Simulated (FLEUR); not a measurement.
# Collinear magnetic orders of VClO with FLEUR, part 3 of 3

Does VClO prefer parallel or opposed moments?

FLEUR MaX-R8.1; PBE with U = 3.2 eV on V d; all-electron FLAPW, Dirac cores, scalar-relativistic bands.

So far, largest spin moment in the muffin-tin sphere (μB): step 2 (run 1 (ferro ++)) 1.86; step 3 (start 2: antiferro +-) 1.83; step 4 (order 3, typed as antiferro q=(0,1/2,0) +-+-) 1.85.

### 5. Order 4, typed as antiferro q=(1/2,0,0) +-+-

Reversing part of the moments tests the sign of the couplings between them.

This order needs a doubled cell of 12 atoms. The mesh is halved along the doubled vector, so that both cells sample the same points. The k list default-1 (kpts.xml, not shown) is a Γ-centred 4×6×4 mesh.

File inp.xml:

```
<?xml version="1.0" encoding="UTF-8" standalone="no"?>
<fleurInput fleurInputVersion="0.39">
   <comment>
      VClO
   </comment>
   <calculationSetup>
      <cutoffs Kmax="4.4" Gmax="13.2" GmaxXC="13.2" numbands="0"/>
      <scfLoop itmax="120" minDistance="0.0001" maxIterBroyd="15" imix="Anderson" alpha="0.05" precondParam="0.0" spinf="2.0" sdNocoIR="T"/>
      <coreElectrons ctail="T" frcor="F" kcrel="0" coretail_lmax="0"/>
      <xcFunctional name="pbe" relativisticCorrections="F"/>
      <magnetism jspins="2"/>
      <soc l_soc="F" theta="0.0" phi="0.0" spav="F"/>
      <expertModes spex="0" secvar="F"/>
      <geometryOptimization l_f="F" forcealpha="1.0" forcemix="BFGS" epsdisp="0.00001" epsforce="0.00001"/>
      <ldaU l_linMix="F" mixParam="0.05" spinf="1.0"/>
   </calculationSetup>
   <cell>
      <bzIntegration valenceElectrons="104.0" mode="hist" fermiSmearingEnergy="0.00183747">
         <kPointListSelection listName="default-1"/>
         <xi:include xmlns:xi="http://www.w3.org/2001/XInclude" href="kpts.xml"> </xi:include>
      </bzIntegration>
      <xi:include xmlns:xi="http://www.w3.org/2001/XInclude" href="sym.xml"> </xi:include>
      <bulkLattice scale="1.0">
         <bravaisMatrix>
            <row-1>   12.4721924223599991     0.0000000000000000     0.0000000000000000</row-1>
            <row-2>    0.0000000000000000     7.1431647509879994     0.0000000000000000</row-2>
            <row-3>    0.0000000000000000     0.0000000000000000    14.9477336455860002</row-3>
         </bravaisMatrix>
      </bulkLattice>
   </cell>
   <atomSpecies>
      <species name="Vanadium (2.002" element="V" atomicNumber="23">
         <mtSphere radius="2.32" gridPoints="767" logIncrement="0.016"/>
         <atomicCutoffs lmax="8" lnonsphr="6"/>
         <electronConfig flipSpins="F">
            <coreConfig>(1s1/2) (2s1/2) (2p1/2) (2p3/2)</coreConfig>
            <valenceConfig>(3s1/2) (3p1/2) (3p3/2) (4s1/2) (3d3/2) (3d5/2)</valenceConfig>
            <stateOccupation state="(3d3/2)" spinUp="0.701" spinDown="0.499"/>
            <stateOccupation state="(3d5/2)" spinUp="1.8" spinDown="0.0"/>
         </electronConfig>
         <energyParameters s="4" p="4" d="3" f="4"/>
         <ldaU l="2" U="3.2" J="0.0" l_amf="F"/>
         <lo type="SCLO" l="0" n="3" eDeriv="0"/>
         <lo type="SCLO" l="1" n="3" eDeriv="0"/>
      </species>
      <species name="Vanadium (-2.002" element="V" atomicNumber="23">
         <mtSphere radius="2.32" gridPoints="767" logIncrement="0.016"/>
         <atomicCutoffs lmax="8" lnonsphr="6"/>
         <electronConfig flipSpins="F">
            <coreConfig>(1s1/2) (2s1/2) (2p1/2) (2p3/2)</coreConfig>
            <valenceConfig>(3s1/2) (3p1/2) (3p3/2) (4s1/2) (3d3/2) (3d5/2)</valenceConfig>
            <stateOccupation state="(3d3/2)" spinUp="0.499" spinDown="0.701"/>
            <stateOccupation state="(3d5/2)" spinUp="0.0" spinDown="1.8"/>
         </electronConfig>
         <energyParameters s="4" p="4" d="3" f="4"/>
         <ldaU l="2" U="3.2" J="0.0" l_amf="F"/>
         <lo type="SCLO" l="0" n="3" eDeriv="0"/>
         <lo type="SCLO" l="1" n="3" eDeriv="0"/>
      </species>
      <species name="Chlorine (Cl)" element="Cl" atomicNumber="17">
         <mtSphere radius="2.03" gridPoints="671" logIncrement="0.017"/>
         <atomicCutoffs lmax="8" lnonsphr="6"/>
         <electronConfig flipSpins="F">
            <coreConfig>(1s1/2) (2s1/2) (2p1/2) (2p3/2)</coreConfig>
            <valenceConfig>(3s1/2) (3p1/2) (3p3/2)</valenceConfig>
            <stateOccupation state="(3p1/2)" spinUp="0.833333" spinDown="0.833333"/>
            <stateOccupation state="(3p3/2)" spinUp="1.666667" spinDown="1.666667"/>
         </electronConfig>
         <energyParameters s="3" p="3" d="3" f="4"/>
      </species>
      <species name="Oxygen (O)" element="O" atomicNumber="8">
         <mtSphere radius="1.31" gridPoints="433" logIncrement="0.024"/>
         <atomicCutoffs lmax="6" lnonsphr="4"/>
         <electronConfig flipSpins="F">
            <coreConfig>(1s1/2)</coreConfig>
            <valenceConfig>(2s1/2) (2p1/2) (2p3/2)</valenceConfig>
            <stateOccupation state="(2p1/2)" spinUp="0.666667" spinDown="0.666667"/>
            <stateOccupation state="(2p3/2)" spinUp="1.333333" spinDown="1.333333"/>
         </electronConfig>
         <energyParameters s="2" p="2" d="3" f="4"/>
      </species>
   </atomSpecies>
   <atomGroups>
      <atomGroup species="Vanadium (2.002">
         <relPos label="                   1">-1.000/8.000 1.000/4.000 .1148000000</relPos>
         <relPos label="                   3">1.000/8.000 -1.000/4.000 -.1148000000</relPos>
         <force calculate="T" relaxXYZ="TTT"/>
      </atomGroup>
      <atomGroup species="Vanadium (-2.002">
         <relPos label="                   2">3.000/8.000 1.000/4.000 .1148000000</relPos>
         <relPos label="                   4">-3.000/8.000 -1.000/4.000 -.1148000000</relPos>
         <force calculate="T" relaxXYZ="TTT"/>
      </atomGroup>
      <atomGroup species="Chlorine (Cl)">
         <relPos label="                   5">1.000/8.000 1.000/4.000 .3279000000</relPos>
         <relPos label="                   7">-1.000/8.000 -1.000/4.000 -.3279000000</relPos>
         <force calculate="T" relaxXYZ="TTT"/>
      </atomGroup>
      <atomGroup species="Chlorine (Cl)">
         <relPos label="                   6">-3.000/8.000 1.000/4.000 .3279000000</relPos>
         <relPos label="                   8">3.000/8.000 -1.000/4.000 -.3279000000</relPos>
         <force calculate="T" relaxXYZ="TTT"/>
      </atomGroup>
      <atomGroup species="Oxygen (O)">
         <relPos label="                   9">1.000/8.000 1.000/4.000 -.0458000000</relPos>
         <relPos label="                  11">-1.000/8.000 -1.000/4.000 .0458000000</relPos>
         <force calculate="T" relaxXYZ="TTT"/>
      </atomGroup>
      <atomGroup species="Oxygen (O)">
         <relPos label="                  10">-3.000/8.000 1.000/4.000 -.0458000000</relPos>
         <relPos label="                  12">3.000/8.000 -1.000/4.000 .0458000000</relPos>
         <force calculate="T" relaxXYZ="TTT"/>
      </atomGroup>
   </atomGroups>
   <output dos="F" band="F" slice="F">
      <bandDOS minEnergy="-.5*Htr" maxEnergy="0.5*Htr" sigma="0.015" storeEVData="T"/>
      <plotting iplot="0" polar="F">
         <plot TwoD="T" vec1="  1.0  0.0  0.0" vec2="  0.0  1.0  0.0" vec3="  0.0  0.0  1.0" zero="  0.0  0.0  0.0" file="plot"/>
      </plotting>
      <moessbauerParams electricFieldGradient="F" isomerShift="F" coreHyperfine="F" valenceHyperfine="F"/>
   </output>
</fleurInput>
```

File crystal.txt:

```
VClO
&input film=F cartesian=F /
6.60000000000  0.00000000000  0.00000000000
0.00000000000  3.78000000000  0.00000000000
0.00000000000  0.00000000000  7.91000000000
1.8897261246
1.0 1.0 1.0

12
23 0.00000000000  0.50000000000  0.11480000000 : 2.002
23 0.50000000000  0.50000000000  0.11480000000 : -2.002
23 0.25000000000  0.00000000000  0.88520000000 : 2.002
23 0.75000000000  0.00000000000  0.88520000000 : -2.002
17 0.25000000000  0.50000000000  0.32790000000
17 0.75000000000  0.50000000000  0.32790000000
17 0.00000000000  0.00000000000  0.67210000000
17 0.50000000000  0.00000000000  0.67210000000
8 0.25000000000  0.50000000000  0.95420000000
8 0.75000000000  0.50000000000  0.95420000000
8 0.00000000000  0.00000000000  0.04580000000
8 0.50000000000  0.00000000000  0.04580000000

&kpt div1=4 div2=6 div3=4 gamma=T /
```

On the command line:

```
> OMP_NUM_THREADS=1 inpgen -f crystal.txt > inpgen.log  # inp.xml is then edited as shown
> OMP_NUM_THREADS=1 mpirun -n 4 fleur_MPI > fleur.log
```

The program printed:

```text
[banner, memory and clock lines left out]
Welcome to FLEUR        (www.flapw.de)
      MaX-Release 8.1          (www.max-centre.eu)

 ========== k-point set info ==========
 Selected k-point list: default-1
 k-point list type: mesh
 4 x 6 x 4
 Number of k points: 40

 [... set-up left out ...]
 no density matrix found ... skipping LDA+U
 Reset of history
 Iteration:     1   Distance:      19.16770176 me/bohr^3
 Iteration:     2   Distance:      19.82382711 me/bohr^3
 Iteration:     3   Distance:      17.57583197 me/bohr^3
 Iteration:     4   Distance:      10.84166326 me/bohr^3
[...]
[... left out ...]
            <freeEnergy value="-5944.4719721320"/>
            <extrapolationTo0K value="-5944.4719721320"/>
         </totalEnergy>
         [... left out ...]
         <ldaUDensityMatrixConvergence>
            <distance spin="1" distance="0.002740"/>
            <distance spin="2" distance="0.002740"/>
         </ldaUDensityMatrixConvergence>
         <densityConvergence units="me/bohr^3">
            <chargeDensity spin="1" distance="0.0084613257"/>
            <chargeDensity spin="2" distance="0.0084613284"/>
            <overallChargeDensity distance="0.0130815566"/>
            <spinDensity distance="0.0107354133"/>
         </densityConvergence>
      </iteration>
```

The job ended after 36 min (4 MPI ranks of Arm Neoverse V2, shared host; peak memory 1.1 GiB).

The run was cut off at its time limit.

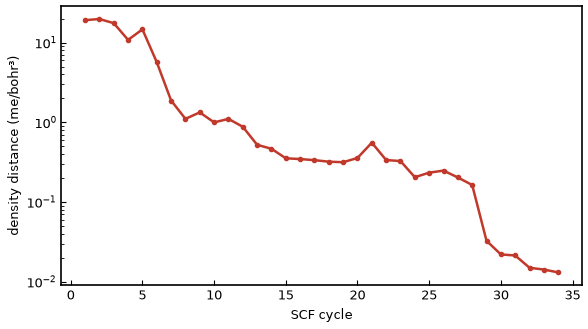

Distance of input and output densities by cycle.

After 34 cycles the density distance stands at 0.013 me/bohr³, still falling.

### 6. Start 5: no spin polarisation

A spinless run shows what the cell costs with no moments; under a U that can hold a penalty on part-filled orbitals beside the lost exchange.

The k list default-1 (kpts.xml, not shown) is a Γ-centred 8×6×4 mesh.

File inp.xml:

```
<?xml version="1.0" encoding="UTF-8" standalone="no"?>
<fleurInput fleurInputVersion="0.39">
   <comment>
      VClO
   </comment>
   <calculationSetup>
      <cutoffs Kmax="4.4" Gmax="13.2" GmaxXC="13.2" numbands="0"/>
      <scfLoop itmax="120" minDistance="0.0001" maxIterBroyd="15" imix="Anderson" alpha="0.05" precondParam="0.0" spinf="2.0" sdNocoIR="T"/>
      <coreElectrons ctail="T" frcor="F" kcrel="0" coretail_lmax="0"/>
      <xcFunctional name="pbe" relativisticCorrections="F"/>
      <magnetism jspins="1"/>
      <soc l_soc="F" theta="0.0" phi="0.0" spav="F"/>
      <expertModes spex="0" secvar="F"/>
      <geometryOptimization l_f="F" forcealpha="1.0" forcemix="BFGS" epsdisp="0.00001" epsforce="0.00001"/>
      <ldaU l_linMix="F" mixParam="0.05" spinf="1.0"/>
   </calculationSetup>
   <cell>
      <bzIntegration valenceElectrons="52.0" mode="hist" fermiSmearingEnergy="0.00183747">
         <kPointListSelection listName="default-1"/>
         <xi:include xmlns:xi="http://www.w3.org/2001/XInclude" href="kpts.xml"> </xi:include>
      </bzIntegration>
      <xi:include xmlns:xi="http://www.w3.org/2001/XInclude" href="sym.xml"> </xi:include>
      <bulkLattice scale="1.0">
         <bravaisMatrix>
            <row-1>    6.2360962111799996     0.0000000000000000     0.0000000000000000</row-1>
            <row-2>    0.0000000000000000     7.1431647509879994     0.0000000000000000</row-2>
            <row-3>    0.0000000000000000     0.0000000000000000    14.9477336455860002</row-3>
         </bravaisMatrix>
      </bulkLattice>
   </cell>
   <atomSpecies>
      <species name="Vanadium (V)" element="V" atomicNumber="23">
         <mtSphere radius="2.32" gridPoints="767" logIncrement="0.016"/>
         <atomicCutoffs lmax="8" lnonsphr="6"/>
         <electronConfig flipSpins="F">
            <coreConfig>(1s1/2) (2s1/2) (2p1/2) (2p3/2)</coreConfig>
            <valenceConfig>(3s1/2) (3p1/2) (3p3/2) (4s1/2) (3d3/2) (3d5/2)</valenceConfig>
            <stateOccupation state="(3d3/2)" spinUp="0.600000" spinDown="0.600000"/>
            <stateOccupation state="(3d5/2)" spinUp="0.900000" spinDown="0.900000"/>
         </electronConfig>
         <energyParameters s="4" p="4" d="3" f="4"/>
         <ldaU l="2" U="3.2" J="0.0" l_amf="F"/>
         <lo type="SCLO" l="0" n="3" eDeriv="0"/>
         <lo type="SCLO" l="1" n="3" eDeriv="0"/>
      </species>
      <species name="Chlorine (Cl)" element="Cl" atomicNumber="17">
         <mtSphere radius="2.03" gridPoints="671" logIncrement="0.017"/>
         <atomicCutoffs lmax="8" lnonsphr="6"/>
         <electronConfig flipSpins="F">
            <coreConfig>(1s1/2) (2s1/2) (2p1/2) (2p3/2)</coreConfig>
            <valenceConfig>(3s1/2) (3p1/2) (3p3/2)</valenceConfig>
            <stateOccupation state="(3p1/2)" spinUp="0.833333" spinDown="0.833333"/>
            <stateOccupation state="(3p3/2)" spinUp="1.666667" spinDown="1.666667"/>
         </electronConfig>
         <energyParameters s="3" p="3" d="3" f="4"/>
      </species>
      <species name="Oxygen (O)" element="O" atomicNumber="8">
         <mtSphere radius="1.31" gridPoints="433" logIncrement="0.024"/>
         <atomicCutoffs lmax="6" lnonsphr="4"/>
         <electronConfig flipSpins="F">
            <coreConfig>(1s1/2)</coreConfig>
            <valenceConfig>(2s1/2) (2p1/2) (2p3/2)</valenceConfig>
            <stateOccupation state="(2p1/2)" spinUp="0.666667" spinDown="0.666667"/>
            <stateOccupation state="(2p3/2)" spinUp="1.333333" spinDown="1.333333"/>
         </electronConfig>
         <energyParameters s="2" p="2" d="3" f="4"/>
      </species>
   </atomSpecies>
   <atomGroups>
      <atomGroup species="Vanadium (V)">
         <relPos label="                   1">-1.000/4.000 1.000/4.000 .1148000000</relPos>
         <relPos label="                   2">1.000/4.000 -1.000/4.000 -.1148000000</relPos>
         <force calculate="T" relaxXYZ="TTT"/>
      </atomGroup>
      <atomGroup species="Chlorine (Cl)">
         <relPos label="                   3">1.000/4.000 1.000/4.000 .3279000000</relPos>
         <relPos label="                   4">-1.000/4.000 -1.000/4.000 -.3279000000</relPos>
         <force calculate="T" relaxXYZ="TTT"/>
      </atomGroup>
      <atomGroup species="Oxygen (O)">
         <relPos label="                   5">1.000/4.000 1.000/4.000 -.0458000000</relPos>
         <relPos label="                   6">-1.000/4.000 -1.000/4.000 .0458000000</relPos>
         <force calculate="T" relaxXYZ="TTT"/>
      </atomGroup>
   </atomGroups>
   <output dos="F" band="F" slice="F">
      <bandDOS minEnergy="-.5*Htr" maxEnergy="0.5*Htr" sigma="0.015" storeEVData="T"/>
      <plotting iplot="0" polar="F">
         <plot TwoD="T" vec1="  1.0  0.0  0.0" vec2="  0.0  1.0  0.0" vec3="  0.0  0.0  1.0" zero="  0.0  0.0  0.0" file="plot"/>
      </plotting>
      <moessbauerParams electricFieldGradient="F" isomerShift="F" coreHyperfine="F" valenceHyperfine="F"/>
   </output>
</fleurInput>
```

File crystal.txt:

```
VClO
&input film=F cartesian=F /
3.30000000000  0.00000000000  0.00000000000
0.00000000000  3.78000000000  0.00000000000
0.00000000000  0.00000000000  7.91000000000
1.8897261246
1.0 1.0 1.0

6
23 0.00000000000  0.50000000000  0.11480000000
23 0.50000000000  0.00000000000  0.88520000000
17 0.50000000000  0.50000000000  0.32790000000
17 0.00000000000  0.00000000000  0.67210000000
8 0.50000000000  0.50000000000  0.95420000000
8 0.00000000000  0.00000000000  0.04580000000

&kpt div1=8 div2=6 div3=4 gamma=T /
```

The program printed:

```text
[banner, memory and clock lines left out]
Welcome to FLEUR        (www.flapw.de)
      MaX-Release 8.1          (www.max-centre.eu)

 ========== k-point set info ==========
 Selected k-point list: default-1
 k-point list type: mesh
 8 x 6 x 4
 Number of k points: 60

 [... set-up left out ...]
 no density matrix found ... skipping LDA+U
 Reset of history
 Iteration:     1   Distance:      19.22109831 me/bohr^3
 Iteration:     2   Distance:      19.22713556 me/bohr^3
 Iteration:     3   Distance:      16.66412997 me/bohr^3
 Iteration:     4   Distance:       9.98746696 me/bohr^3
[...]
<sumOfEigenvalues value="    -1708.6896505595">
               <coreElectrons value="-1682.9474001193"/>
               <valenceElectrons value="-25.7422504402"/>
            </sumOfEigenvalues>
         [... left out ...]
            <freeEnergy value="-2972.1033751235"/>
            <extrapolationTo0K value="-2972.1017433186"/>
         </totalEnergy>
         [... left out ...]
         <ldaUDensityMatrixConvergence>
            <distance spin="1" distance="0.268235"/>
         </ldaUDensityMatrixConvergence>
         <densityConvergence units="me/bohr^3">
            <chargeDensity spin="1" distance="1.4768343842"/>
         </densityConvergence>
      </iteration>
```

It took 13 min on 4 MPI ranks; peak memory 0.38 GiB.

The run stopped without converging, so none of its numbers is a property of the system.

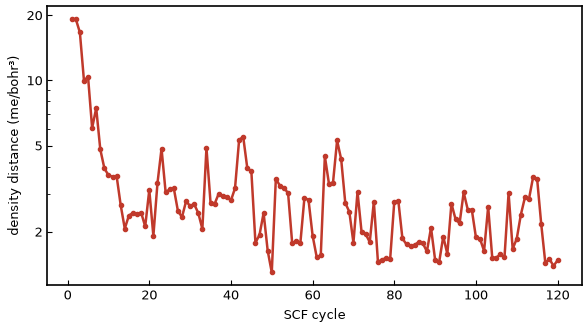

Distance of input and output densities by cycle.

After 120 cycles the density distance stands at 1.5 me/bohr³, above the threshold of 0.0001.

### 7. Energies of the orders

Free energies are divided by the number of seeded atoms, so that cells of unlike size compare. Wavevectors q in the names are fractions of the primitive cell's reciprocal vectors.

Orders:

```
                     start        final state  typed order kept  energy over the lowest (meV a seeded atom)  largest sphere moment (μB)  net moment (μB a primitive cell)  mesh matched  CPU time (s)
                  ferro ++      ferromagnetic               yes                                       8.082                       1.864                                 4           yes          1033
              antiferro +-  antiferromagnetic               yes                                       17.55                       1.831                                 0           yes          2886
antiferro q=(0,1/2,0) +-+-  antiferromagnetic               yes                                           0                       1.851                                 0           yes          8301
```

### 8. Outcome

- lowest state found: antiferromagnetic (typed antiferro q=(0,1/2,0) +-+-)
- largest site spin moment: 1.85 μB
- next finished state: ferromagnetic, 8.08 meV a seeded atom higher

**Reading.** The lowest state found is antiferromagnetic, reached from the start antiferro q=(0,1/2,0) +-+-, with moments up to 1.85 μB. The next finished state costs 8.1 meV a seeded atom. 2 starts gave no converged result and are missing from the ranking; a lower order may hide there. Only 5 starts were tried; other patterns of signs, canted and longer-period orders were not.

[Logs and program files are shortened in this print: banners, set-up blocks, solver, clock and traceback lines can be left out without a mark of their own.]

[Logs are printed without paths, hosts, clocks, repeated set-up lines and the standing remarks that a program may print on its own settings, such as how far it seeks lower states.]

[Hosts, paths, dates, database ids (printed as entryN), source tags and the programs' standing remarks are cut or masked in the printed files.]

[Where a cell is said to come from a database of computed structures, the database is the Materials Project.]
